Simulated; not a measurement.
**Single-point calculation of HfO2**

HfO2 (P2₁/c, 12 atoms in the cell), computed with DFT PBE, scalar-relativistic, plane waves, PAW, no spin polarisation.

The structure derives from a Materials Project entry. Figures and captions count atoms from 1; the log counts them from 0 in places.

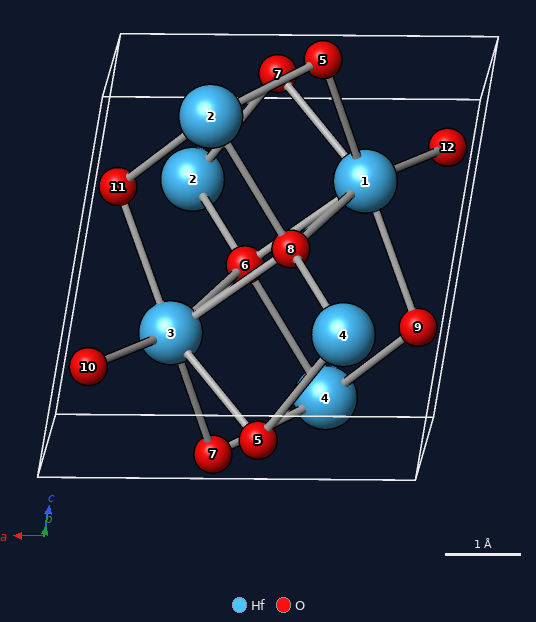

Fig. 1: The input geometry (ball-and-stick view of the cell of the calculation, seen at an oblique angle; atoms are numbered from 1 in the order of the input). An atom can appear more than once, as a periodic image. Near neighbours in the periodic cell (some may lie outside the picture): Hf has 7 O at 2.03 to 2.24 Å; O has 4 Hf at 2.13 to 2.24 Å; O has 3 Hf at 2.03 to 2.13 Å.

Input
```yaml
crystal:
  lattice:
    - [5.0941750112, 0.0, 0.0]
    - [0.0, 5.1506447, 0.0]
    - [-0.8761689838, 0.0, 5.2029534954]
  atoms:
    - { symbol: Hf, position: [0.27613578, 0.45806468, 0.70790733] }
    - { symbol: Hf, position: [0.72386422, 0.95806468, 0.79209267] }
    - { symbol: Hf, position: [0.72386422, 0.54193532, 0.29209267] }
    - { symbol: Hf, position: [0.27613578, 0.04193532, 0.20790733] }
    - { symbol: O, position: [0.44799782, 0.74252595, 0.97857799] }
    - { symbol: O, position: [0.55200218, 0.24252595, 0.52142201] }
    - { symbol: O, position: [0.55200218, 0.25747405, 0.02142201] }
    - { symbol: O, position: [0.44799782, 0.75747405, 0.47857799] }
    - { symbol: O, position: [0.06836078, 0.33075888, 0.34625278] }
    - { symbol: O, position: [0.93163922, 0.83075888, 0.15374722] }
    - { symbol: O, position: [0.93163922, 0.66924112, 0.65374722] }
    - { symbol: O, position: [0.06836078, 0.16924112, 0.84625278] }
basis:
  ecutwfc: 420
kpoints:
  mp_grid: { grid: [4, 4, 4] }
hamiltonian:
  xc: pbe
scf:
  occupations: { method: gaussian, width: 0.1 }
output:
  forces: true
  stress: true
  eigenvalues: true
```

Run as:
```bash
dft run input.yaml --threads 8 --pin off --max-ram 16384MiB --backend cpu --events-out ev --progress --plain --runs-dir out
```

What the program printed
```
Engine: dft, x86_64-unknown-linux-gnu
Pseudopotentials: kind: paw
Pseudopotential: Hf, paw, valence charge 26, recommended cutoff 420 eV (normal), Hf.paw
Pseudopotential: O, paw, valence charge 6, recommended cutoff 420 eV (normal), O.paw
Functional definition: PBE
  parameter kappa = 0.804
  parameter beta = 0.06672455060314922
  exchange = pbe_x(kappa = kappa, mu = beta*pi^2/3)
  correlation = pbe_c(beta = beta)
Crystal: 12 atoms, lattice volume = 136.517 Å³
Basis set: ecut = 420 eV, 2677 PW (Γ), exchange–correlation on 72×72×72 points (8 copies of the dense FFT grid, shifted against one another)
Bands: 92, of which v1, the nominal top of the filled ones, is band 76 counted from 1 (75 counted from 0)
Symmetry: 4 space group operations
Space group: P21/c (ITA 14), of the structure as read, at distance tolerance 5.1e-5 Å
k-points: 30 of 64
Non-local potential: Hf, projectors of the file, l = 0: 3, l = 1: 2, l = 2: 2, l = 3: 3
Non-local potential: O, projectors of the file, l = 0: 2, l = 1: 2, l = 2: 1
PAW form: soft (Blöchl's): semilocal exchange-correlation on the pseudo side does not see the compensation charge
PAW one-centre angular grid: Hf, 590 points (default); XC on 64 Gauss nodes
PAW one-centre angular grid: O, 110 points (default); XC on 64 Gauss nodes
Initial density: superposition of atomic densities (neutral atoms: chi_scale 0, normalization atom), corrected by the library's trained network
Initial wavefunctions: pseudopotential atomic-orbital guess
Functional: x = pbe(κ = 0.804, μ = 0.2195149727645171), c = pbe(β = 0.06672455060314922)
SCF iter   1: F=—  HF=-67446.569658 eV  |F-HF|=—  |Δ(HF+E_count)|=         —  Δρ=3.03e-3  dr2=5.09e-3  ethr=1.77e-3  ⟨swp⟩=5.1  Hψ=8725  notcnv=0  defer=18
preconditioner: auto → Resta (q_TF=auto, 2.778 Å⁻¹)  ε∞=5.4  [insulator: Δε(μ)=4.139 eV  Ē_g=18.273 eV  σ=0.100 eV  W_gap=1.00  n_scr=48 (ndim 8)  ℏωp=38.1 eV  f_vac=0.075  D(μ)=0.00/eV (n_scr^D=0)  ε∞_Penn≈5.4]
SCF iter   2: F=—  HF=-67446.570851 eV  |F-HF|=—  |Δ(HF+E_count)|=   1.19e-3  Δρ=1.54e-3  dr2=1.09e-3  ethr=3.35e-6  ⟨swp⟩=2.0  Hψ=5125  notcnv=0  defer=18
SCF iter   3: F=—  HF=-67446.571601 eV  |F-HF|=—  |Δ(HF+E_count)|=   7.50e-4  Δρ=5.52e-4  dr2=2.52e-4  ethr=7.18e-7  ⟨swp⟩=2.0  Hψ=4152  notcnv=0
automatic band count: iteration 3 solves 88 bands in place of 92: the levels show a gap, and the empty bands left out lie too high to hold charge; the band table lists the bands solved (type scf.n_extra_bands for more)
SCF iter   4: F=—  HF=-67446.571725 eV  |F-HF|=—  |Δ(HF+E_count)|=   1.24e-4  Δρ=1.09e-4  dr2=1.51e-5  ethr=1.66e-7  ⟨swp⟩=2.0  Hψ=4244  notcnv=0
SCF iter   5: F=—  HF=-67446.571674 eV  |F-HF|=—  |Δ(HF+E_count)|=   5.04e-5  Δρ=5.27e-5  dr2=3.81e-6  ethr=9.94e-9  ⟨swp⟩=2.0  Hψ=4284  notcnv=0
SCF iter   6: F=—  HF=-67446.571675 eV  |F-HF|=—  |Δ(HF+E_count)|=   4.73e-7  Δρ=2.15e-5  dr2=5.19e-7  ethr=2.51e-9  ⟨swp⟩=2.0  Hψ=4244  notcnv=0
SCF iter   7: F=-67446.571675 eV  HF=-67446.571675 eV  |F-HF|=7.62e-8  |Δ(HF+E_count)|=   1.33e-7  Δρ=6.47e-6  dr2=6.14e-8  ethr=6.58e-11  ⟨swp⟩=8.7  Hψ=11271  notcnv=0
SCF 1 converged in 7 iterations: F = -67446.571675 eV  dr2 = 6.14e-8
  greatest PAW one-centre occupation: 0.999 electrons in one spin orbital (limit 2), on the Hf atom at site 3 (counted from 0), in its partial waves of l = 0
SCF converged after 7 iterations
Free energy (F): -67446.571675 eV
Harris-Foulkes:  -67446.571675 eV  (|F-HF|=7.62e-8)
Internal energy: -67446.571675 eV  (E = F + TS)
E sigma→0 (E₀):  -67446.571675 eV
Fermi energy:    16.468512 eV
--- Per-component energies (eV) ---
  E_band       = 55.695685
  E_kinetic    = 3097.688809
  E_local      = -24449.566748  (includes V_loc(G=0)·N_el)
  E_nonlocal   = -4586.230141
  E_hartree    = 11203.616843
  E_xc         = -1793.700903
  E_vxc        = -1822.581825  (∫ρ·V_xc dr)
  E_paw        = -28976.399454  (= ΣΔE_a)
  E_vpaw       = 5409.157156  (= ΣTr[D̂ρ^β])
  E_aug_tail   = 0.019921  (compensation charges beyond the density's cutoff)
  E_ewald      = -21942.000003
  E_smearing   = -0.000000  (= −TS)
  E_closure    = 0.000000  (closes the sum)
  Σ components = -67446.571675   (vs F -67446.571675, Δ=0.00e0)
--- Forces (eV/Å), atoms counted from 1 ---
  atom   1  Hf     0.16333653     0.02389072     0.10955695
  atom   2  Hf    -0.16333653     0.02389072    -0.10955695
  atom   3  Hf    -0.16333653    -0.02389072    -0.10955695
  atom   4  Hf     0.16333653    -0.02389072     0.10955695
  atom   5  O     -0.10217548     0.00746109     0.02364641
  atom   6  O      0.10217548     0.00746109    -0.02364641
  atom   7  O      0.10217548    -0.00746109    -0.02364641
  atom   8  O     -0.10217548    -0.00746109     0.02364641
  atom   9  O     -0.02265294    -0.00010999    -0.08807090
  atom  10  O      0.02265294    -0.00010999     0.08807090
  atom  11  O      0.02265294     0.00010999     0.08807090
  atom  12  O     -0.02265294     0.00010999    -0.08807090
  max |Σ_I F_I| component: 1.39e-17 eV/Å
--- Stress (GPa, compression-positive) ---
        9.408872       0.000000       0.374565
        0.000000       9.541127       0.000000
        0.374564       0.000000       9.119532
  P = ⅓ Tr σ = 9.3565 GPa (93.565 kbar)
--- Band table (eV; the first three rows and the last of 30) ---
  k-point 0: bands = ["-45.8541", "-45.8324", "-45.8290", "-45.8284", "-15.0028", "-14.9676", "-14.9446", "-14.7329", "-14.6663", "-14.6273", "-14.5947", "-14.5597", "-14.5282", "-14.5172", "-14.4675", "-14.4088", "-3.7705", "-2.4168", "-2.2569", "-2.2427", "-1.7350", "-1.7128", "-1.5754", "-1.4727", "4.2698", "4.2802", "4.2834", "4.2834", "4.2907", "4.2936", "4.3007", "4.3028", "4.3054", "4.3064", "4.3095", "4.3124", "4.3129", "4.3133", "4.3165", "4.3192", "4.3261", "4.3264", "4.3307", "4.3320", "4.3355", "4.3430", "4.3432", "4.3542", "4.3623", "4.3777", "4.3892", "4.4227", "8.8511", "8.9345", "9.5012", "9.6858", "9.7934", "10.1355", "10.9903", "11.2776", "11.4415", "11.6093", "11.6600", "11.7897", "12.3478", "12.4858", "12.4869", "12.5388", "12.7443", "13.2442", "13.2857", "13.3846", "13.8837", "13.8904", "14.2170", "14.4039", "19.0249", "19.5691", "19.6732", "20.0283", "20.2197", "20.3767", "20.6785", "20.8203", "21.0494", "21.2195", "21.7576", "21.9292"]
  k-point 1: bands = ["-45.8508", "-45.8351", "-45.8291", "-45.8289", "-14.9607", "-14.9143", "-14.9027", "-14.7740", "-14.7185", "-14.5985", "-14.5969", "-14.5828", "-14.5328", "-14.5083", "-14.4776", "-14.4686", "-3.5245", "-2.3610", "-2.3526", "-2.2283", "-1.8479", "-1.7230", "-1.6711", "-1.5177", "4.2682", "4.2750", "4.2826", "4.2866", "4.2872", "4.2941", "4.3016", "4.3026", "4.3060", "4.3077", "4.3087", "4.3117", "4.3121", "4.3156", "4.3160", "4.3226", "4.3238", "4.3269", "4.3278", "4.3327", "4.3383", "4.3384", "4.3525", "4.3535", "4.3635", "4.3756", "4.3840", "4.4085", "9.0418", "9.2565", "9.7732", "9.8542", "10.0930", "10.3135", "10.7272", "11.0429", "11.0570", "11.5599", "11.7730", "11.8478", "12.0877", "12.3432", "12.3804", "12.6267", "12.8633", "12.9674", "13.1117", "13.5010", "13.5932", "13.8244", "14.0263", "14.1801", "19.0991", "19.4126", "19.5856", "20.0534", "20.4269", "20.4962", "21.0092", "21.0931", "21.3033", "21.3854", "21.5496", "21.9639"]
  k-point 2: bands = ["-45.8428", "-45.8428", "-45.8291", "-45.8291", "-14.8584", "-14.8584", "-14.8426", "-14.8426", "-14.7265", "-14.7265", "-14.5617", "-14.5617", "-14.5418", "-14.5418", "-14.4959", "-14.4959", "-2.9227", "-2.9227", "-2.2354", "-2.2354", "-1.8139", "-1.8139", "-1.6622", "-1.6622", "4.2678", "4.2678", "4.2862", "4.2862", "4.2917", "4.2917", "4.3016", "4.3016", "4.3029", "4.3029", "4.3097", "4.3097", "4.3164", "4.3164", "4.3190", "4.3190", "4.3236", "4.3236", "4.3282", "4.3282", "4.3433", "4.3433", "4.3631", "4.3631", "4.3701", "4.3701", "4.3788", "4.3788", "9.5592", "9.5592", "10.0686", "10.0686", "10.2490", "10.2490", "10.7979", "10.7979", "11.1773", "11.1773", "11.5461", "11.5461", "12.0147", "12.0147", "12.4840", "12.4840", "12.8435", "12.8435", "13.3659", "13.3659", "13.5681", "13.5681", "13.9056", "13.9056", "19.2462", "19.2462", "19.7225", "19.7225", "20.6304", "20.6304", "21.2305", "21.2305", "21.3847", "21.3847", "22.1849", "22.1849"]
  k-point 29: bands = ["-45.8392", "-45.8392", "-45.8327", "-45.8327", "-14.9789", "-14.9789", "-14.9437", "-14.9437", "-14.5903", "-14.5903", "-14.5273", "-14.5273", "-14.5209", "-14.5209", "-14.4573", "-14.4573", "-2.8724", "-2.8724", "-2.5497", "-2.5497", "-1.6275", "-1.6275", "-1.5726", "-1.5726", "4.2790", "4.2790", "4.2855", "4.2855", "4.2937", "4.2937", "4.2953", "4.2953", "4.3118", "4.3118", "4.3126", "4.3126", "4.3149", "4.3149", "4.3214", "4.3214", "4.3242", "4.3242", "4.3249", "4.3249", "4.3355", "4.3355", "4.3492", "4.3492", "4.3661", "4.3661", "4.3811", "4.3811", "9.8395", "9.8395", "10.0809", "10.0809", "10.4206", "10.4206", "10.7691", "10.7691", "11.5273", "11.5273", "11.6328", "11.6328", "12.0396", "12.0396", "12.1083", "12.1083", "12.8078", "12.8078", "13.1650", "13.1650", "13.3603", "13.3603", "13.6744", "13.6744", "19.0117", "19.0117", "19.7377", "19.7377", "20.2036", "20.2036", "20.6133", "20.6133", "21.5059", "21.5059", "21.6159", "21.6159"]
```

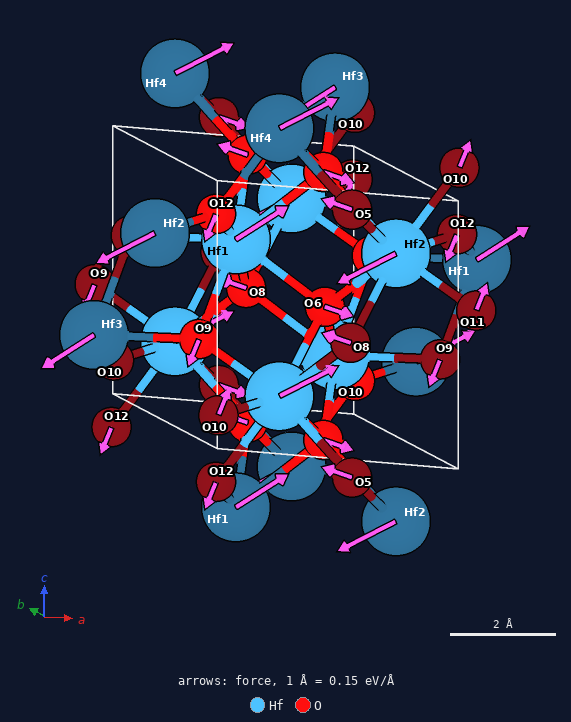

Fig. 2: Forces on the atoms as pink arrows (ball-and-stick view of the cell of the calculation, seen slightly off an axis; neighbours outside the cell are drawn fainter; atoms are numbered from 1 in the order of the input). The largest act on all 4 Hf atoms (0.20 eV/Å); O5, O6, O7, O8 (0.11 eV/Å); O9, O10, O11, O12 (0.09 eV/Å). The geometry is not a stationary point of this energy.

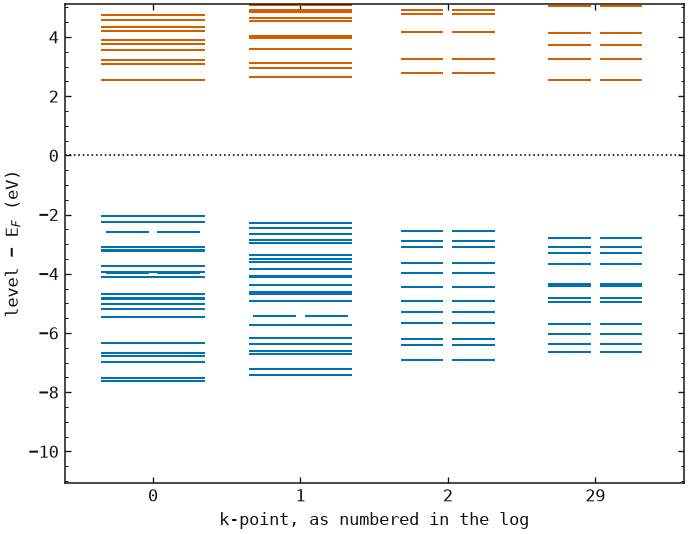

Fig. 3: Kohn–Sham levels near the Fermi level (dotted) at the few k-points that the log prints; levels within 0.02 eV of each other stand side by side. Among these points the highest filled and lowest empty levels are 4.61 eV apart; the gap on the full mesh, 4.13 eV, has an edge at a point that isn't printed.

Key numbers

```csv
quantity,value
outcome,converged
space group (tolerance 0.01 Å),P2₁/c (14)
electrons treated,152
free energy,−67446.5717 eV
Fermi energy,16.469 eV
gap on the k-point mesh,4.13 eV
pressure,9.36 GPa
largest force (length of the vector),0.198 eV/Å
hardware,"8 threads of Intel Xeon @ 2.50GHz (Skylake/Cascade Lake), 189 GiB of memory available, shared host"
wall time,9.2 s (CPU time 43 s)
peak memory,0.96 GiB
```

Remarks

Spin–orbit coupling is left out, which matters for Hf. The cell is under a pressure of 9.4 GPa at this level, so it is not at its equilibrium volume.
